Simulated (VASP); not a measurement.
## W: geometry relaxation (part 1 of 2)

- system: W (Im-3m, 1 atom in the cell)
- method: Kohn-Sham DFT of a periodic cell, PBE with D3(BJ), VASP PAW PBE potentials, recommended, no spin polarisation (VASP 6.6.1)

The structure derives from an entry of the Crystallography Open Database.

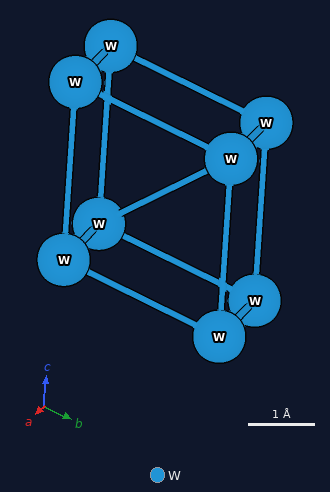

**Figure 1.** The structure as given in the input (ball-and-stick view of the cell of the calculation, seen slightly off an axis).

INCAR
```
ALGO = Fast
EDIFF = 1E-7
EDIFFG = -0.02
ENCUT = 600
GGA = PE
IBRION = 2
ISIF = 3
ISMEAR = -1
IVDW = 12
LASPH = T
LCHARG = F
LREAL = F
LWAVE = F
NELM = 60
NSW = 40
PREC = Accurate
SIGMA = 0.05
```

KPOINTS
```
k-points
0
Gamma
  10 10 10
```

POSCAR
```
W
1.0
   -1.5823450000      1.5823450000      1.5823450000
    1.5823450000     -1.5823450000      1.5823450000
    1.5823450000      1.5823450000     -1.5823450000
W
1
Direct
    0.0000000000      0.0000000000      0.0000000000
```

Run on 1 thread of AMD EPYC (Zen 3), 64 GiB of memory available, shared host.

Launch command:
```bash
cat potpaw_PBE.64/W_sv/POTCAR > POTCAR
mpirun -np 1 vasp_std > vasp.out
```

OSZICAR
```
N       E                     dE             d eps       ncg     rms          rms(c)
DAV:   1     0.830632806467E+02    0.83063E+02   -0.84843E+03  1034   0.158E+03
DAV:   2    -0.118443709425E+02   -0.94908E+02   -0.91817E+02  1103   0.354E+02
DAV:   3    -0.135547965449E+02   -0.17104E+01   -0.16760E+01  1189   0.455E+01
DAV:   4    -0.135655876755E+02   -0.10791E-01   -0.10789E-01  1100   0.373E+00
DAV:   5    -0.135656600393E+02   -0.72364E-04   -0.72364E-04  1154   0.335E-01    0.209E+01
RMM:   6    -0.130764143302E+02    0.48925E+00   -0.53972E-01  1035   0.783E+00    0.867E+00
RMM:   7    -0.129468171710E+02    0.12960E+00   -0.42488E-01  1038   0.671E+00    0.824E-01
RMM:   8    -0.129440355125E+02    0.27817E-02   -0.15752E-02  1065   0.145E+00    0.161E-01
RMM:   9    -0.129441649943E+02   -0.12948E-03   -0.26701E-03  1044   0.655E-01    0.710E-02
RMM:  10    -0.129441930088E+02   -0.28015E-04   -0.32711E-04  1112   0.258E-01    0.123E-02
RMM:  11    -0.129441901999E+02    0.28089E-05   -0.87063E-05  1051   0.131E-01    0.361E-03
RMM:  12    -0.129441930201E+02   -0.28203E-05   -0.23695E-05  1095   0.657E-02    0.161E-02
RMM:  13    -0.129441925863E+02    0.43388E-06   -0.39803E-06  1043   0.282E-02    0.519E-03
RMM:  14    -0.129441926727E+02   -0.86387E-07   -0.61219E-07   822   0.113E-02
   1 F= -.13639672E+02 E0= -.13637504E+02  d E =-.136397E+02
       N       E                     dE             d eps       ncg     rms          rms(c)
DAV:   1    -0.129502285820E+02   -0.60360E-02   -0.34620E-01  1108   0.933E+00    0.162E+00
RMM:   2    -0.129376802203E+02    0.12548E-01   -0.17246E-02  1035   0.149E+00    0.391E-01
RMM:   3    -0.129354487598E+02    0.22315E-02   -0.84436E-03  1037   0.103E+00    0.306E-01
RMM:   4    -0.129355519381E+02   -0.10318E-03   -0.58612E-04  1096   0.326E-01    0.620E-02
RMM:   5    -0.129355506747E+02    0.12634E-05   -0.15331E-04  1047   0.165E-01    0.128E-02
RMM:   6    -0.129355525882E+02   -0.19135E-05   -0.25111E-05  1111   0.732E-02    0.649E-03
RMM:   7    -0.129355527214E+02   -0.13323E-06   -0.51418E-06  1060   0.324E-02    0.608E-03
RMM:   8    -0.129355524793E+02    0.24209E-06   -0.15314E-06  1010   0.182E-02    0.670E-04
RMM:   9    -0.129355526653E+02   -0.18603E-06   -0.43065E-07   759   0.868E-03    0.683E-04
RMM:  10    -0.129355526978E+02   -0.32459E-07   -0.28605E-08   609   0.226E-03
   2 F= -.13638673E+02 E0= -.13636559E+02  d E =0.998652E-03
       N       E                     dE             d eps       ncg     rms          rms(c)
DAV:   1    -0.129515280148E+02   -0.15975E-01   -0.21121E-01  1118   0.735E+00    0.123E+00
RMM:   2    -0.129438862138E+02    0.76418E-02   -0.10621E-02  1035   0.116E+00    0.304E-01
RMM:   3    -0.129425481225E+02    0.13381E-02   -0.51441E-03  1037   0.802E-01    0.231E-01
RMM:   4    -0.129425938166E+02   -0.45694E-04   -0.35124E-04  1097   0.252E-01    0.618E-02
RMM:   5    -0.129425937868E+02    0.29789E-07   -0.98932E-05  1052   0.132E-01    0.935E-03
RMM:   6    -0.129425953006E+02   -0.15138E-05   -0.16107E-05  1111   0.574E-02    0.661E-03
RMM:   7    -0.129425960871E+02   -0.78646E-06   -0.26997E-06  1029   0.236E-02    0.492E-03
RMM:   8    -0.129425958555E+02    0.23155E-06   -0.93866E-07   992   0.142E-02    0.450E-04
RMM:   9    -0.129425957336E+02    0.12194E-06   -0.25877E-07   738   0.691E-03    0.796E-04
RMM:  10    -0.129425957126E+02    0.21041E-07   -0.16334E-08   514   0.184E-03
   3 F= -.13639761E+02 E0= -.13637605E+02  d E =-.888889E-04
```

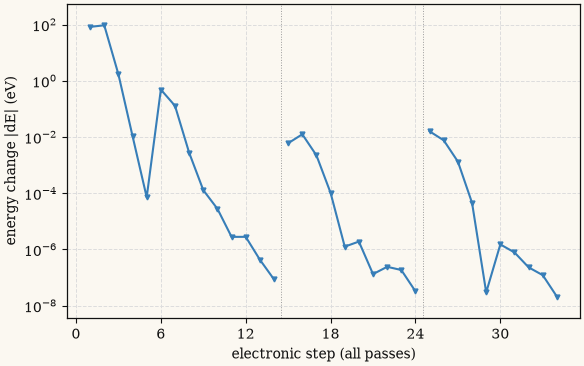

**Figure 2.** Convergence of the self-consistent field: energy change |dE| against the electronic step. Each stretch between dotted lines is the SCF of one geometry step of a relaxation. The 3 ionic steps take 10 to 14 electronic steps each. The density is held fixed in the first few steps, and dE rises again when its update begins.

Parts of OUTCAR
```
EDIFF = 1E-7
   EDIFFG = -0.02
   ENCUT = 600
   GGA = PE
   IBRION = 2
   ISIF = 3
   ISMEAR = -1
   IVDW = 12
   LASPH = T
   LREAL = F
   NELM = 60
   NSW = 40
   PREC = Accurate
 IVDW          = 12
 VDW_S6        =  1.00000000  s6, scaling of the dipole-dipole dispersion
 VDW_S8        =  0.78750002  s8, scaling of the dipole-quadrupole dispersion
 VDW_A1        =  0.42890000  a1, scaling of the critical radii
 VDW_A2        =  4.44070005  a2, offset of the critical radii
 VDW_RADIUS    = 50.20216178  two-body interaction cutoff (in Angstroms)
 VDW_CNRADIUS  = 21.16708996  CN, coordination number cutoff (in Angstroms)

 ion  position               nearest neighbor table
   1  0.000  0.000  0.000-

  LATTYP: Found a body centered cubic cell.
 ALAT       =     3.1646900000

  Lattice vectors:

 A1 = (  -1.5823450000,   1.5823450000,   1.5823450000)
 A2 = (   1.5823450000,  -1.5823450000,   1.5823450000)
 A3 = (   1.5823450000,   1.5823450000,  -1.5823450000)

Analysis of symmetry for initial positions (statically):
=====================================================================
 Subroutine PRICEL returns:
 Original cell was already a primitive cell.

 Routine SETGRP: Setting up the symmetry group for a
 body centered cubic supercell.

 Subroutine GETGRP returns: Found 48 space group operations
 (whereof 48 operations were pure point group operations)
 out of a pool of 48 trial point group operations.

The static configuration has the point symmetry O_h .

Analysis of symmetry for dynamics (positions and initial velocities):
=====================================================================
 Subroutine PRICEL returns:
 Original cell was already a primitive cell.

 Routine SETGRP: Setting up the symmetry group for a
 body centered cubic supercell.

 Subroutine GETGRP returns: Found 48 space group operations
 (whereof 48 operations were pure point group operations)
 out of a pool of 48 trial point group operations.

The dynamic configuration has the point symmetry O_h .

 Subroutine INISYM returns: Found 48 space group operations
 (whereof 48 operations are pure point group operations),
 and found     1 'primitive' translations

----------------------------------------------------------------------------------------

                                     Primitive cell

  volume of cell :      15.8476

  direct lattice vectors                    reciprocal lattice vectors
    -1.582345000  1.582345000  1.582345000     0.000000000  0.315986716  0.315986716
     1.582345000 -1.582345000  1.582345000     0.315986716  0.000000000  0.315986716
     1.582345000  1.582345000 -1.582345000     0.315986716  0.315986716  0.000000000

  length of vectors
     2.740701935  2.740701935  2.740701935     0.446872699  0.446872699  0.446872699

  position of ions in fractional coordinates (direct lattice)
     0.000000000  0.000000000  0.000000000

  ion indices of the primitive-cell ions
   primitive index   ion index
                 1           1

----------------------------------------------------------------------------------------

 KPOINTS: k-points

Automatic generation of k-mesh.
 Grid dimensions read from file:
 generate k-points for:   10   10   10

 Generating k-lattice:

  Cartesian coordinates                     Fractional coordinates (reciprocal lattice)
     0.000000000  0.031598672  0.031598672     0.100000000  0.000000000  0.000000000
     0.031598672  0.000000000  0.031598672     0.000000000  0.100000000  0.000000000
     0.031598672  0.031598672  0.000000000     0.000000000  0.000000000  0.100000000

  Length of vectors
     0.044687270  0.044687270  0.044687270

  Shift w.r.t. Gamma in fractional coordinates (k-lattice)
     0.000000000  0.000000000  0.000000000

 Subroutine IBZKPT returns following result:
 ===========================================

 Found     47 irreducible k-points:

 Following reciprocal coordinates:
            Coordinates               Weight
  0.000000  0.000000  0.000000      1.000000
  0.100000  0.000000  0.000000     12.000000
  0.200000  0.000000  0.000000     12.000000
  0.300000  0.000000  0.000000     12.000000
  0.400000  0.000000  0.000000     12.000000
  0.500000  0.000000  0.000000      6.000000
  0.100000  0.100000  0.000000     24.000000
  0.200000  0.100000  0.000000     48.000000
  0.300000  0.100000  0.000000     48.000000
  0.400000  0.100000  0.000000     48.000000
  0.200000  0.200000  0.000000     24.000000
  0.300000  0.200000  0.000000     48.000000
  0.400000  0.200000  0.000000     24.000000
  0.300000  0.300000  0.000000     24.000000
  0.100000  0.100000  0.100000      8.000000
  0.200000  0.100000  0.100000     24.000000
  0.300000  0.100000  0.100000     24.000000
  0.400000  0.100000  0.100000     12.000000
 -0.100000  0.100000  0.100000      6.000000
  0.200000  0.200000  0.100000     24.000000
  0.300000  0.200000  0.100000     48.000000
 -0.200000  0.200000  0.100000     24.000000
  0.300000  0.300000  0.100000      8.000000
 -0.300000  0.300000  0.100000     24.000000
 [... further k-points ...]
   k-points           NKPTS =     47   k-points in BZ     NKDIM =     47   number of bands    NBANDS=     11
   number of dos      NEDOS =    301   number of ions     NIONS =      1
   total plane-waves  NPLWV =  13824
   dimension x,y,z NGX =    24 NGY =   24 NGZ =   24
   dimension x,y,z NGXF=    48 NGYF=   48 NGZF=   48
   ions per type =               1
   NGX,Y,Z   is equivalent  to a cutoff of  14.56, 14.56, 14.56 a.u.
   NGXF,Y,Z  is equivalent  to a cutoff of  29.12, 29.12, 29.12 a.u.
 SYSTEM =  unknown system
   PREC   = accura    normal or accurate (medium, high low for compatibility)
   ISTART =      0    job   : 0-new  1-cont  2-samecut
   ICHARG =      2    charge: 1-file 2-atom 10-const
   ISPIN  =      1    spin polarized calculation?
   LNONCOLLINEAR =      F non collinear calculations
   LSORBIT =      F    spin-orbit coupling
   LASPH  =      T    aspherical Exc in radial PAW
   ENCUT  =  600.0 eV  44.10 Ry    6.64 a.u.   5.47  5.47  5.47*2*pi/ulx,y,z
   NELM   =     60;   NELMIN=  2; NELMDL= -5     # of ELM steps
   EDIFF  = 0.1E-06   stopping-criterion for ELM
   LREAL  =      F    real-space projection
   EDIFFG = -.2E-01   stopping-criterion for IOM
   NSW    =     40    number of steps for IOM
   IBRION =      2    ionic relax: 0-MD 1-quasi-New 2-CG
   NFREE  =      1    steps in history (QN), initial steepest desc. (CG)
   ISIF   =      3    stress and relaxation
   ISYM   =      2    0-nonsym 1-usesym 2-fastsym
   POTIM  = 0.5000    time-step for ionic-motion
   TEBEG  =    0.0;   TEEND  =   0.0 temperature during run
   PSTRESS=    0.0 pullay stress
   NELECT =      14.0000    total number of electrons
   NUPDOWN=      -1.0000    fix difference up-down
   EMIN   =  10.00;   EMAX   =-10.00  energy-range for DOS
   EFERMI =   0.00;   METHOD = LEGACY
   ISMEAR =    -1;   SIGMA  =   0.05  broadening in eV -4-tet -1-fermi 0-gaus
   EFERMI_NEDOS =   21; number of points for ismear=-14 and -15
   IALGO  =     68    algorithm
   IMIX   =      4    mixing-type and parameters
     AMIX     =   0.40;   BMIX     =  1.00
     AMIX_MAG =   1.60;   BMIX_MAG =  1.00
  volume/ion in A,a.u.               =      15.85       106.94
  Fermi-wavevector in a.u.,A,eV,Ry     =   1.570832  2.968442 33.572544  2.467512
  Thomas-Fermi vector in A             =   2.672506
   LORBIT       =      0    0 simple, 1 ext, 2 COOP (PROOUT), +10 PAW based schemes
   GGA     = PE    functional components
   LHFCALC =     F    Hartree Fock is set to
   AEXX    =    0.0000 exact exchange contribution
   IVDW    =    12    specifies the selected vdW correction
   LEPSILON=     F    determine dielectric tensor
   LRPA    =     F    only Hartree local field effects (RPA)
 conjugate gradient relaxation of ions
 non-spin polarized calculation
 RMM-DIIS sequential band-by-band and
  energy-cutoff  :      600.00
  volume of cell :       15.85
 maximum number of plane-waves:       543
 NGX is ok and might be reduce to    24
   NGX = 11   NGY = 11   NGZ = 11
```
